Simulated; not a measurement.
## Run report: C4H12SW, single-point calculation

- system: C4H12SW
- method: RKS wB97M-V/def2-SVP

The geometry comes from this level: PBE0-D4/def2-SVP.

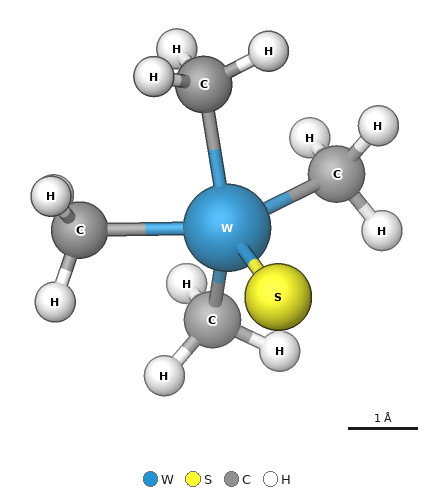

The input geometry (ball-and-stick view, seen at a tilt). Sticks mark near contacts. Bond lengths as drawn: C–H 1.10 Å, C–W 2.14 Å and S–W 2.13 Å.

### Input
```yaml
crystal:
  periodic: [false, false, false]
  atoms:
    - {symbol: W, position_ang: [0.001001, 0.000514, 0.671827]}
    - {symbol: S, position_ang: [0.004905, 0.001357, 2.804059]}
    - {symbol: C, position_ang: [1.987411, -0.011665, -0.123361]}
    - {symbol: H, position_ang: [2.537721, 0.870861, 0.240240]}
    - {symbol: H, position_ang: [1.982887, -0.002371, -1.225360]}
    - {symbol: H, position_ang: [2.525440, -0.907329, 0.225670]}
    - {symbol: C, position_ang: [0.011322, 1.987455, -0.121851]}
    - {symbol: H, position_ang: [0.000461, 1.983944, -1.223854]}
    - {symbol: H, position_ang: [0.907344, 2.525532, 0.226411]}
    - {symbol: H, position_ang: [-0.870869, 2.537126, 0.243736]}
    - {symbol: C, position_ang: [-1.987783, 0.011202, -0.117097]}
    - {symbol: H, position_ang: [-2.524704, 0.906654, 0.234425]}
    - {symbol: H, position_ang: [-2.536767, -0.871540, 0.248038]}
    - {symbol: H, position_ang: [-1.987092, 0.002708, -1.219102]}
    - {symbol: C, position_ang: [-0.011459, -1.987512, -0.119135]}
    - {symbol: H, position_ang: [-0.905804, -2.525026, 0.234349]}
    - {symbol: H, position_ang: [0.872586, -2.536879, 0.242221]}
    - {symbol: H, position_ang: [-0.006592, -1.985050, -1.221215]}
basis:
  gaussian: {orbitals: def2-SVP, nuclear_model: gaussian}
hamiltonian: {xc: {name: wB97M-V}}
accuracy: high
scf: {lower_state_search: full}
```

Machine: 4 threads of INTEL XEON PLATINUM @ 2.10GHz, 23 GiB of memory available, shared host.

Run as:
```bash
dft run in.yaml --threads 4 --pin off --events-out ev --progress --plain --max-ram 4787MiB
```

### The program's output
```
Functional definition: wB97M-V
  name "wB97M-V"
  cite "Mardirossian & Head-Gordon, J. Chem. Phys. 144, 214110 (2016) doi:10.1063/1.4952647"
  cite "Becke, J. Chem. Phys. 107, 8554 (1997) doi:10.1063/1.475007"
  cite "Vydrov & Van Voorhis, J. Chem. Phys. 133, 244103 (2010) doi:10.1063/1.3521275"
  # Of w^i u^j: cxij and so on, Table III.
  parameter omega = 0.3/bohr
  parameter cx = 0.15
  parameter cx01 = 1.007
  parameter cx10 = 0.259
  parameter css00 = 0.443
  parameter css04 = -1.437
  parameter css10 = -4.535
  parameter css20 = -3.390
  parameter css43 = 4.278
  parameter cos00 = 1.000
  parameter cos10 = 1.358
  parameter cos20 = 2.924
  parameter cos21 = -8.812
  parameter cos60 = -1.390
  parameter cos61 = 9.142
  parameter b = 6.0
  parameter c = 0.01
  gx(w, u) = 1 - cx + cx01*u + cx10*w
  gss(w, u) = css00 + css04*u^4 + css10*w + css20*w^2 + css43*w^4*u^3
  gos(w, u) = cos00 + cos10*w + (cos20 + cos21*u)*w^2 + (cos60 + cos61*u)*w^6
  exchange = spin_sum(e_x_unif_sr(omega)*gx(b97_w, b97_u_x)) + cx*exact_x_sr(omega) + exact_x_lr(omega)
  correlation = spin_sum(e_c_pw_mod_same_spin*gss(b97_w, b97_u_same))
      + integral(e_c_pw_mod_opposite_spin*gos(b97_w_opposite, b97_u_opposite)) + vv10(b, c)
4115 factors; integrals over basis functions are off by at most 1.1e-8 eV
621 factors; integrals over basis functions are off by at most 1.9e-9 eV
mean field evaluation 1: about -16981.3546 eV, gradient 6.6e1 eV
mean field evaluation 2: about -16981.5667 eV, gradient 6.6e1 eV
mean field evaluation 4: about -16991.3095 eV, gradient 1.7e1 eV
mean field evaluation 8: about -16992.0127 eV, gradient 2.8e-1 eV
mean field evaluation 16: about -16992.0182 eV, gradient 4.0e-4 eV
mean field evaluation 32: about -16939.0714 eV, gradient 9.8e1 eV
mean field evaluation 64: about -16992.0182 eV, gradient 3.8e-7 eV
mean field evaluation 96: about -16992.0182 eV, gradient 2.1e-7 eV
mean field evaluation 128: about -16992.0182 eV, gradient 3.5e-7 eV
mean field -16992.01817094 eV, -624.4451501784 hartree, gradient 8.3e-8 eV, S^2 0.000000; 3 other end points of the search recorded, 0 dependent functions left out
reference -16992.01818007 eV, -624.4451505141 hartree; 33, 33 occupied and 133, 133 virtual orbitals, 4115 factors
Total energy: -16992.01818007 eV, -624.4451505141 hartree
```

### Results in brief

| quantity | value |
| --- | --- |
| outcome | converged |
| total energy | −16992.0182 eV |
| SCF solution under orbital rotations | stable |
| wall time | 1.8 min (CPU time 6.9 min) |
| peak memory | 1.8 GiB |

Hardware used: 4 threads of Intel Xeon Platinum 8581C. The machine was shared with other jobs. The program was a development build.
